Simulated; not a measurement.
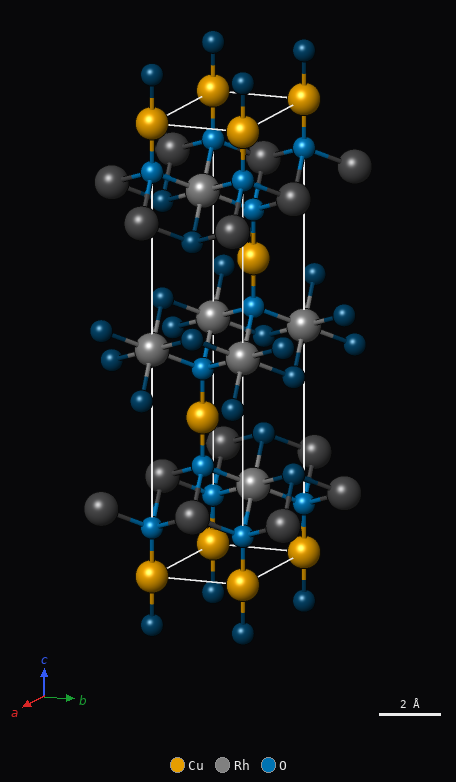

**Figure 1.** The structure as given in the input (ball-and-stick view of the cell 3 times as large as that of the calculation, set on its symmetry axes, seen at an oblique angle; neighbours outside the cell are drawn fainter). An atom can appear more than once, as a periodic image. Near neighbours in the periodic cell (some may lie outside the picture): Cu has 2 O at 1.82 Å; Rh has 6 O at 2.03 Å; O has 1 Cu at 1.82 Å and 3 Rh at 2.03 Å.

# Phonon calculation, with input and output: CuRhO₂

- system: CuRhO₂ (R-3m, 4 atoms in the cell)
- method: DFT, PBEsol, PAW with the program's default frozen-core files, scalar-relativistic; harmonic phonons by finite displacements, no spin polarisation

The structure derives from an entry of the Crystallography Open Database. It belongs to a series of runs on one base structure; here: zone-centre phonons by PAW under 2 GPa.

**Input file**
```yaml
crystal:
  lattice:
    - [1.52714675057, 0.88169858753, 5.63727750954]
    - [-1.52714675057, 0.88169858753, 5.63727750954]
    - [0.0, -1.76339717506, 5.63727750954]
  atoms:
    - { symbol: Cu, position: [0.0, 0.0, 0.0] }
    - { symbol: Rh, position: [0.5, 0.5, 0.5] }
    - { symbol: O, position: [0.107380006438, 0.107380006438, 0.107380006438] }
    - { symbol: O, position: [0.892619993562, 0.892619993562, 0.892619993562] }
kpoints:
  mp_grid: { grid: [8, 8, 8] }
scf:
  occupations: { method: fixed }
hamiltonian:
  xc: pbesol
  pseudopotentials: { kind: paw }
phonons:
  supercell: [1, 1, 1]
```

Hardware: 1 thread of Arm Neoverse V1, 24 GiB of memory available, shared host.

Command:
```bash
dft run input.yaml --threads 1 --pin off --max-ram 3072MiB --backend cpu --events-out ev --progress --plain --runs-dir out
```

**Log**
```
Engine: dft, aarch64-unknown-linux-gnu
Pseudopotentials: kind: paw
Pseudopotential: Cu, paw, valence charge 19, recommended cutoff 420 eV (normal), Cu.paw
Pseudopotential: Rh, paw, valence charge 17, recommended cutoff 420 eV (normal), Rh.paw
Pseudopotential: O, paw, valence charge 6, recommended cutoff 420 eV (normal), O.paw
Functional definition: PBEsol
  exchange = pbesol_x
  correlation = pbesol_c
Crystal: 4 atoms, lattice volume = 45.543 Å³
Basis set: ecut = 420 eV, 871 PW (Γ), exchange–correlation on 80×80×80 points (8 copies of the dense FFT grid, shifted against one another)
Bands: 29, of which v1, the nominal top of the filled ones, is band 24 counted from 1 (23 counted from 0)
Symmetry: 12 space group operations
k-points: 65 of 512
Non-local potential: Cu, projectors of the file, l = 0: 3, l = 1: 2, l = 2: 3, l = 3: 1
Non-local potential: Rh, projectors of the file, l = 0: 3, l = 1: 2, l = 2: 2, l = 3: 1
Non-local potential: O, projectors of the file, l = 0: 2, l = 1: 2, l = 2: 1
PAW form: soft (Blöchl's): semilocal exchange-correlation on the pseudo side does not see the compensation charge
PAW frozen core: Cu, regenerated for the run's functional, and the local potential with it (the file was generated under x = pbe(κ = 0.804, μ = 0.2195149727645171), c = pbe(β = 0.06672455060314922))
PAW frozen core: Rh, regenerated for the run's functional, and the local potential with it (the file was generated under x = pbe(κ = 0.804, μ = 0.2195149727645171), c = pbe(β = 0.06672455060314922))
PAW frozen core: O, regenerated for the run's functional, and the local potential with it (the file was generated under x = pbe(κ = 0.804, μ = 0.2195149727645171), c = pbe(β = 0.06672455060314922))
PAW one-centre angular grid: Cu, 590 points (default); XC on 64 Gauss nodes
PAW one-centre angular grid: Rh, 590 points (default); XC on 64 Gauss nodes
PAW one-centre angular grid: O, 110 points (default); XC on 64 Gauss nodes
Initial density: superposition of atomic densities (neutral atoms: chi_scale 0, normalization atom), corrected by the library's trained network
Initial wavefunctions: pseudopotential atomic-orbital guess
Functional: x = pbesol(κ = 0.804, μ = 0.12345679012345678), c = pbesol(β = 0.046)
SCF iter   1: F=—  HF=-14046.716451 eV  |F-HF|=—  |Δ(HF+E_count)|=         —  Δρ=1.74e-2  dr2=1.05e-1  ethr=1.77e-3  ⟨swp⟩=4.3  Hψ=6568  notcnv=0  defer=171
preconditioner: auto → none  [insulator: Δε(μ)=0.812 eV  Ē_g=10.205 eV  n_scr=16 (ndim 8)  ℏωp=31.1 eV  f_vac=0.028  ε∞_Penn≈10.3]
SCF iter   2: F=—  HF=-14046.696265 eV  |F-HF|=—  |Δ(HF+E_count)|=   2.02e-2  Δρ=8.75e-3  dr2=3.11e-2  ethr=2.18e-4  ⟨swp⟩=2.0  Hψ=3584  notcnv=0  defer=186
SCF iter   3: F=—  HF=-14046.687669 eV  |F-HF|=—  |Δ(HF+E_count)|=   8.60e-3  Δρ=2.68e-3  dr2=2.33e-3  ethr=6.49e-5  ⟨swp⟩=2.0  Hψ=2969  notcnv=0  defer=191
SCF iter   4: F=—  HF=-14046.687502 eV  |F-HF|=—  |Δ(HF+E_count)|=   1.66e-4  Δρ=1.57e-3  dr2=1.02e-3  ethr=4.86e-6  ⟨swp⟩=2.1  Hψ=2996  notcnv=0  defer=192
SCF iter   5: F=—  HF=-14046.687410 eV  |F-HF|=—  |Δ(HF+E_count)|=   9.26e-5  Δρ=1.04e-3  dr2=2.82e-4  ethr=2.12e-6  ⟨swp⟩=2.0  Hψ=2422  notcnv=0  defer=190
SCF iter   6: F=—  HF=-14046.687370 eV  |F-HF|=—  |Δ(HF+E_count)|=   3.94e-5  Δρ=4.13e-4  dr2=2.49e-5  ethr=5.87e-7  ⟨swp⟩=2.2  Hψ=2409  notcnv=0  defer=69
SCF iter   7: F=—  HF=-14046.687347 eV  |F-HF|=—  |Δ(HF+E_count)|=   2.34e-5  Δρ=1.05e-4  dr2=1.67e-6  ethr=5.19e-8  ⟨swp⟩=2.4  Hψ=2841  notcnv=0  defer=65
SCF iter   8: F=—  HF=-14046.687345 eV  |F-HF|=—  |Δ(HF+E_count)|=   1.76e-6  Δρ=1.35e-5  dr2=3.64e-8  ethr=3.48e-9  ⟨swp⟩=2.2  Hψ=2466  notcnv=0  defer=65
SCF iter   9: F=—  HF=-14046.687345 eV  |F-HF|=—  |Δ(HF+E_count)|=   1.80e-8  Δρ=1.35e-6  dr2=2.67e-10  ethr=7.59e-11  ⟨swp⟩=2.1  Hψ=2751  notcnv=0  defer=65
SCF iter  10: F=-14046.687345 eV  HF=-14046.687345 eV  |F-HF|=0.00e0  |Δ(HF+E_count)|=  1.76e-10  Δρ=1.94e-7  dr2=5.01e-12  ethr=1.00e-12  ⟨swp⟩=9.9  Hψ=8267  notcnv=0
SCF 1 converged in 10 iterations: F = -14046.687345 eV  dr2 = 5.01e-12
  greatest PAW one-centre occupation: 1.000 electrons in one spin orbital (limit 2), on the Cu atom at site 0 (counted from 0), in its partial waves of l = 0
Symmetry: 2 space group operations
k-points: 150 of 512 (time reversal used)
Initial density: handed on by an earlier stage of this run
Initial wavefunctions: those handed on with the density
iter 1 solved again at ethr=6.20e-8 eV; its pass at ethr=3.10e-3 eV (dr2=2.97e-5 eV) is discarded
SCF iter   1: F=—  HF=-14046.687351 eV  |F-HF|=—  |Δ(HF+E_count)|=         —  Δρ=4.01e-4  dr2=3.06e-5  ethr=6.20e-8  ⟨swp⟩=3.0  Hψ=19098  notcnv=0  defer=376
preconditioner: auto → none  [insulator: Δε(μ)=0.829 eV  Ē_g=10.240 eV  n_scr=16 (ndim 8)  ℏωp=31.1 eV  f_vac=0.022  ε∞_Penn≈10.2]
SCF iter   2: F=—  HF=-14046.687318 eV  |F-HF|=—  |Δ(HF+E_count)|=   3.32e-5  Δρ=3.87e-4  dr2=7.99e-5  ethr=6.20e-8  ⟨swp⟩=2.1  Hψ=6560  notcnv=0  defer=152
SCF iter   3: F=—  HF=-14046.687305 eV  |F-HF|=—  |Δ(HF+E_count)|=   1.28e-5  Δρ=1.63e-4  dr2=5.17e-6  ethr=6.20e-8  ⟨swp⟩=2.0  Hψ=6529  notcnv=0  defer=150
SCF iter   4: F=—  HF=-14046.687306 eV  |F-HF|=—  |Δ(HF+E_count)|=   7.47e-7  Δρ=3.67e-5  dr2=1.79e-7  ethr=1.08e-8  ⟨swp⟩=1.9  Hψ=4356  notcnv=0  defer=150
SCF iter   5: F=—  HF=-14046.687309 eV  |F-HF|=—  |Δ(HF+E_count)|=   3.13e-6  Δρ=1.04e-5  dr2=2.91e-8  ethr=3.72e-10  ⟨swp⟩=2.1  Hψ=5959  notcnv=0  defer=150
SCF iter   6: F=—  HF=-14046.687309 eV  |F-HF|=—  |Δ(HF+E_count)|=   2.11e-9  Δρ=9.11e-6  dr2=3.13e-8  ethr=6.07e-11  ⟨swp⟩=2.3  Hψ=6608  notcnv=0  defer=150
SCF iter   7: F=—  HF=-14046.687309 eV  |F-HF|=—  |Δ(HF+E_count)|=   4.13e-9  Δρ=3.01e-6  dr2=3.14e-9  ethr=6.07e-11  ⟨swp⟩=1.7  Hψ=4325  notcnv=0  defer=150
SCF iter   8: F=—  HF=-14046.687309 eV  |F-HF|=—  |Δ(HF+E_count)|=  2.62e-10  Δρ=1.22e-6  dr2=4.24e-10  ethr=6.55e-12  ⟨swp⟩=2.2  Hψ=4981  notcnv=0  defer=150
SCF iter   9: F=—  HF=-14046.687309 eV  |F-HF|=—  |Δ(HF+E_count)|=  6.00e-11  Δρ=1.73e-7  dr2=6.32e-12  ethr=1.00e-12  ⟨swp⟩=2.2  Hψ=5559  notcnv=0  defer=150
SCF iter  10: F=-14046.687309 eV  HF=-14046.687309 eV  |F-HF|=3.64e-12  |Δ(HF+E_count)|=  1.82e-12  Δρ=5.84e-8  dr2=7.11e-13  ethr=1.00e-12  ⟨swp⟩=5.0  Hψ=17492  notcnv=0
SCF 2 converged in 10 iterations: F = -14046.687309 eV  dr2 = 7.11e-13
iter 1 solved again at ethr=4.29e-7 eV; its pass at ethr=3.10e-3 eV (dr2=2.06e-4 eV) is discarded
SCF iter   1: F=—  HF=-14046.687301 eV  |F-HF|=—  |Δ(HF+E_count)|=         —  Δρ=1.51e-3  dr2=1.04e-4  ethr=4.29e-7  ⟨swp⟩=2.3  Hψ=17467  notcnv=0  defer=389
SCF iter   2: F=—  HF=-14046.687297 eV  |F-HF|=—  |Δ(HF+E_count)|=   3.34e-6  Δρ=7.16e-4  dr2=2.36e-5  ethr=2.18e-7  ⟨swp⟩=1.0  Hψ=4206  notcnv=0  defer=150
SCF iter   3: F=—  HF=-14046.687265 eV  |F-HF|=—  |Δ(HF+E_count)|=   3.25e-5  Δρ=2.66e-4  dr2=4.53e-5  ethr=4.92e-8  ⟨swp⟩=2.0  Hψ=6935  notcnv=0  defer=150
SCF iter   4: F=—  HF=-14046.687262 eV  |F-HF|=—  |Δ(HF+E_count)|=   3.17e-6  Δρ=4.06e-5  dr2=5.60e-7  ethr=4.92e-8  ⟨swp⟩=2.1  Hψ=6137  notcnv=0  defer=150
SCF iter   5: F=—  HF=-14046.687261 eV  |F-HF|=—  |Δ(HF+E_count)|=   7.50e-7  Δρ=1.46e-5  dr2=6.03e-8  ethr=1.17e-9  ⟨swp⟩=2.1  Hψ=6374  notcnv=0  defer=150
SCF iter   6: F=—  HF=-14046.687261 eV  |F-HF|=—  |Δ(HF+E_count)|=  7.24e-10  Δρ=1.43e-5  dr2=6.37e-8  ethr=1.26e-10  ⟨swp⟩=2.0  Hψ=7500  notcnv=0  defer=150
SCF iter   7: F=—  HF=-14046.687261 eV  |F-HF|=—  |Δ(HF+E_count)|=   9.40e-9  Δρ=5.58e-6  dr2=9.97e-9  ethr=1.26e-10  ⟨swp⟩=2.0  Hψ=4701  notcnv=0  defer=150
SCF iter   8: F=—  HF=-14046.687261 eV  |F-HF|=—  |Δ(HF+E_count)|=   1.92e-9  Δρ=1.59e-6  dr2=6.76e-10  ethr=2.08e-11  ⟨swp⟩=2.8  Hψ=6237  notcnv=0  defer=150
SCF iter   9: F=—  HF=-14046.687261 eV  |F-HF|=—  |Δ(HF+E_count)|=  1.22e-10  Δρ=3.52e-7  dr2=2.49e-11  ethr=1.41e-12  ⟨swp⟩=2.0  Hψ=5003  notcnv=0  defer=150
SCF iter  10: F=-14046.687261 eV  HF=-14046.687261 eV  |F-HF|=0.00e0  |Δ(HF+E_count)|=  3.64e-12  Δρ=6.38e-8  dr2=7.65e-13  ethr=1.00e-12  ⟨swp⟩=5.0  Hψ=18555  notcnv=0
SCF 3 converged in 10 iterations: F = -14046.687261 eV  dr2 = 7.65e-13
iter 1 solved again at ethr=4.36e-8 eV; its pass at ethr=3.10e-3 eV (dr2=2.09e-5 eV) is discarded
SCF iter   1: F=—  HF=-14046.687329 eV  |F-HF|=—  |Δ(HF+E_count)|=         —  Δρ=2.95e-4  dr2=1.77e-5  ethr=4.36e-8  ⟨swp⟩=2.0  Hψ=16380  notcnv=0  defer=157
SCF iter   2: F=—  HF=-14046.687294 eV  |F-HF|=—  |Δ(HF+E_count)|=   3.50e-5  Δρ=3.47e-4  dr2=5.12e-5  ethr=3.68e-8  ⟨swp⟩=2.0  Hψ=6299  notcnv=0  defer=150
SCF iter   3: F=—  HF=-14046.687284 eV  |F-HF|=—  |Δ(HF+E_count)|=   1.03e-5  Δρ=1.54e-4  dr2=6.85e-6  ethr=3.68e-8  ⟨swp⟩=2.3  Hψ=6587  notcnv=0  defer=150
SCF iter   4: F=—  HF=-14046.687285 eV  |F-HF|=—  |Δ(HF+E_count)|=   1.50e-6  Δρ=4.70e-5  dr2=9.51e-7  ethr=1.43e-8  ⟨swp⟩=2.0  Hψ=4938  notcnv=0  defer=150
SCF iter   5: F=—  HF=-14046.687288 eV  |F-HF|=—  |Δ(HF+E_count)|=   2.53e-6  Δρ=1.53e-5  dr2=4.62e-8  ethr=1.98e-9  ⟨swp⟩=2.2  Hψ=5868  notcnv=0  defer=150
SCF iter   6: F=—  HF=-14046.687288 eV  |F-HF|=—  |Δ(HF+E_count)|=   2.89e-9  Δρ=7.37e-6  dr2=2.12e-8  ethr=9.62e-11  ⟨swp⟩=2.0  Hψ=6235  notcnv=0  defer=150
SCF iter   7: F=—  HF=-14046.687288 eV  |F-HF|=—  |Δ(HF+E_count)|=   2.25e-9  Δρ=2.79e-6  dr2=1.02e-9  ethr=4.42e-11  ⟨swp⟩=2.4  Hψ=6044  notcnv=0  defer=150
SCF iter   8: F=—  HF=-14046.687288 eV  |F-HF|=—  |Δ(HF+E_count)|=  1.60e-10  Δρ=1.25e-6  dr2=1.64e-10  ethr=2.13e-12  ⟨swp⟩=1.3  Hψ=4666  notcnv=0  defer=150
SCF iter   9: F=-14046.687288 eV  HF=-14046.687288 eV  |F-HF|=0.00e0  |Δ(HF+E_count)|=  3.64e-11  Δρ=1.70e-7  dr2=3.55e-12  ethr=1.00e-12  ⟨swp⟩=4.9  Hψ=20410  notcnv=0
SCF 4 converged in 9 iterations: F = -14046.687288 eV  dr2 = 3.55e-12
iter 1 solved again at ethr=1.30e-11 eV; its pass at ethr=3.10e-3 eV (dr2=6.23e-9 eV) is discarded
SCF iter   1: F=—  HF=-14046.687329 eV  |F-HF|=—  |Δ(HF+E_count)|=         —  Δρ=5.10e-6  dr2=4.51e-9  ethr=1.30e-11  ⟨swp⟩=2.0  Hψ=16667  notcnv=0  defer=150
preconditioner: auto → none  [insulator: Δε(μ)=0.828 eV  Ē_g=10.238 eV  n_scr=16 (ndim 8)  ℏωp=31.1 eV  f_vac=0.022  ε∞_Penn≈10.2]
SCF iter   2: F=—  HF=-14046.687288 eV  |F-HF|=—  |Δ(HF+E_count)|=   4.09e-5  Δρ=5.29e-6  dr2=1.07e-8  ethr=9.39e-12  ⟨swp⟩=3.0  Hψ=9616  notcnv=0  defer=150
SCF iter   3: F=—  HF=-14046.687288 eV  |F-HF|=—  |Δ(HF+E_count)|=   1.56e-9  Δρ=2.33e-6  dr2=1.01e-9  ethr=9.39e-12  ⟨swp⟩=2.0  Hψ=6280  notcnv=0  defer=150
SCF iter   4: F=—  HF=-14046.687288 eV  |F-HF|=—  |Δ(HF+E_count)|=  1.60e-10  Δρ=1.60e-6  dr2=4.34e-10  ethr=2.11e-12  ⟨swp⟩=2.0  Hψ=5497  notcnv=0  defer=150
SCF iter   5: F=—  HF=-14046.687288 eV  |F-HF|=—  |Δ(HF+E_count)|=  4.73e-11  Δρ=1.06e-6  dr2=4.21e-10  ethr=1.00e-12  ⟨swp⟩=2.2  Hψ=5714  notcnv=0  defer=150
SCF iter   6: F=—  HF=-14046.687288 eV  |F-HF|=—  |Δ(HF+E_count)|=  5.09e-11  Δρ=4.43e-7  dr2=7.74e-11  ethr=1.00e-12  ⟨swp⟩=2.0  Hψ=5647  notcnv=0  defer=150
SCF iter   7: F=-14046.687288 eV  HF=-14046.687288 eV  |F-HF|=3.64e-12  |Δ(HF+E_count)|=  9.09e-12  Δρ=1.19e-7  dr2=5.17e-12  ethr=1.00e-12  ⟨swp⟩=4.1  Hψ=18782  notcnv=0
SCF 5 converged in 7 iterations: F = -14046.687288 eV  dr2 = 5.17e-12
SCF converged after 10 iterations
Free energy (F): -14046.687345 eV
Harris-Foulkes:  -14046.687345 eV  (|F-HF|=0.00e0)
Internal energy: -14046.687345 eV  (E = F + TS)
E sigma→0 (E₀):  -14046.687345 eV
Fermi energy:    12.945914 eV
--- Per-component energies (eV) ---
  E_band       = -630.320264
  E_kinetic    = 1221.065066
  E_local      = -7391.373214  (includes V_loc(G=0)·N_el)
  E_nonlocal   = 850.357200
  E_hartree    = 3030.931673
  E_xc         = -451.929079
  E_vxc        = -575.904754  (∫ρ·V_xc dr)
  E_paw        = -5457.332989  (= ΣΔE_a)
  E_vpaw       = -796.334306  (= ΣTr[D̂ρ^β])
  E_aug_tail   = 0.006321  (compensation charges beyond the density's cutoff)
  E_ewald      = -5848.965301
  E_core_change = 0.552978  (= ΣΔE_core)
  E_smearing   = -0.000000  (= −TS)
  E_closure    = -0.000000  (closes the sum)
  Σ components = -14046.687345   (vs F -14046.687345, Δ=0.00e0)
--- Forces (eV/Å), atoms counted from 1 ---
  atom   1  Cu     0.00000000     0.00000000     0.00000000
  atom   2  Rh    -0.00000000     0.00000000     0.00000000
  atom   3  O      0.00000000    -0.00000000    -0.00005908
  atom   4  O      0.00000000     0.00000000     0.00005908
  max |Σ_I F_I| component: 4.21e-30 eV/Å
--- Band table (eV; the first three rows and the last of 65) ---
  k-point 0: bands = ["-98.7797", "-65.6981", "-56.5357", "-56.2066", "-56.2066", "-33.6257", "-33.6257", "-33.5354", "-7.5166", "-5.9948", "4.2692", "5.8090", "5.8090", "8.5378", "9.0890", "9.5782", "9.5782", "10.7649", "10.7649", "10.9096", "10.9096", "11.2823", "11.2823", "12.1288", "15.1027", "15.8592", "15.8592", "19.3635", "21.1150"]
  k-point 1: bands = ["-98.7796", "-65.6957", "-56.5355", "-56.2079", "-56.2070", "-33.6544", "-33.6322", "-33.5305", "-7.3664", "-6.0571", "4.4940", "5.6874", "5.9536", "8.4041", "8.8034", "9.1148", "9.5974", "10.8188", "10.8636", "10.8881", "10.9662", "11.4880", "11.7061", "12.1825", "15.2504", "15.4975", "15.7331", "20.0302", "21.4077"]
  k-point 2: bands = ["-98.7794", "-65.6901", "-56.5353", "-56.2108", "-56.2078", "-33.7231", "-33.6477", "-33.5186", "-6.9940", "-6.2025", "5.0639", "5.5967", "6.2818", "7.1466", "8.5081", "8.8351", "9.9738", "10.8138", "10.9737", "10.9961", "11.1460", "11.7332", "12.2768", "12.3689", "14.8063", "15.5032", "15.7119", "21.2165", "21.8550"]
  k-point 64: bands = ["-98.7797", "-65.6981", "-56.5357", "-56.2066", "-56.2066", "-33.6257", "-33.6257", "-33.5355", "-7.3607", "-6.2236", "5.3069", "5.8917", "5.8917", "6.8047", "8.9885", "8.9885", "9.1999", "10.8703", "10.8703", "11.1072", "11.1072", "11.7409", "11.7409", "12.6698", "15.5496", "15.5496", "16.2244", "17.7733", "21.4956"]
--- Phonons: 4 displaced members + reference (amplitude 0.0025 Å, Σ member SCF iterations 36) ---
  symmetry images taken by strict's conditions (phonons.symmetry_images: auto; settled by no image being taken that strict refuses)
  ASR residual: 2.605e-4 → 0.000e0 eV/Å²; symmetrization residual: 9.745e-5 eV/Å²
  largest component of a force at the reference: 5.9e-5 eV/Å
  ASR residual per site (eV/Å²): 2.44e-4 1.10e-4 2.61e-4 2.61e-4
  Γ frequencies (cm⁻¹): 0.00 0.00 0.00 137.37 137.37 321.76 487.50 487.50 588.38 588.38 656.49 694.60
  density of states and harmonic sums: on the 23×23×23 q-mesh, interpolated from the force constants of a 1×1×1 supercell (no non-analytic term)
  largest difference from the sums on the solved wave vectors: F 3.92e-1 eV, S 6.50e-4 and C_V 2.58e-4 eV/K
  zero-point energy: 0.281181 eV/cell   skipped modes (ω ≤ 0): 3   left out of the sums: 2.05e-5 of the cell's modes: C_V's classical limit lies that fraction below 3 k_B per atom; for a crystal, a wire or a layer, F and S can be off by more, and a phonons.interpolated_qmesh denser along its periods is the remedy for the sampling
```

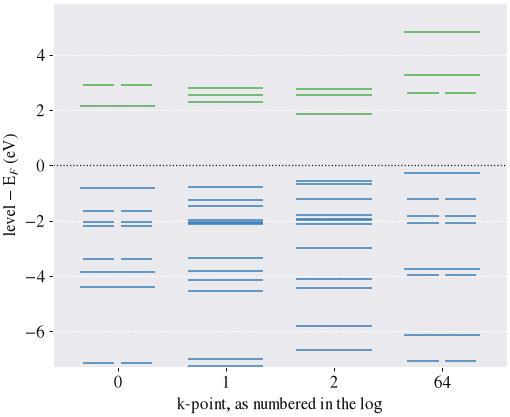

**Figure 2.** Kohn–Sham levels near the Fermi level (dotted) at the few k-points that the log prints; levels within 0.02 eV of each other stand side by side. Among these points the highest filled and lowest empty levels are 2.14 eV apart; the gap on the full mesh, 0.83 eV, has an edge at a point that isn't printed.

**Summary**

| quantity | value |
| --- | --- |
| outcome | converged |
| space group (tolerance 0.01 Å) | R-3m (166) |
| electrons treated | 48 |
| free energy | −14046.6873 eV |
| Fermi energy | 12.946 eV |
| gap on the k-point mesh | 0.83 eV |
| largest force (length of the vector) | under 0.001 eV/Å |
| wall time | 99 s |
| peak memory | 0.53 GiB |
